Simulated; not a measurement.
# The crystal structure of MgZn₂

MgZn₂, hexagonal, space group P6₃/mmc (No. 194), a = 5.153 Å and c = 8.359 Å. This is the relaxed structure, by r²SCAN.

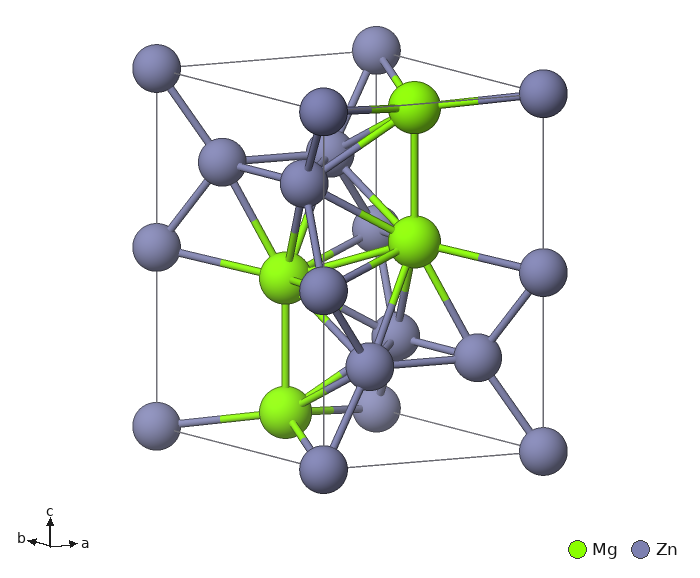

The frame is the conventional cell.

Around each Mg lie twelve Zn and four Mg, twelve at 2.99–3.02 Å and four at 3.14–3.15 Å. Around each Zn lie six Zn and six Mg, at the corners of a distorted icosahedron, 2.53–3.02 Å away.

With 4 formula units in a cell of 192.3 Å³ the density is 5.36 g/cm³.

Measured cost: 86 s on 8 threads of Arm Neoverse N1, shared host (cell relaxation, r2SCAN, MgZn2, 12 atoms, k-mesh 9×9×4, cutoff 500 eV).
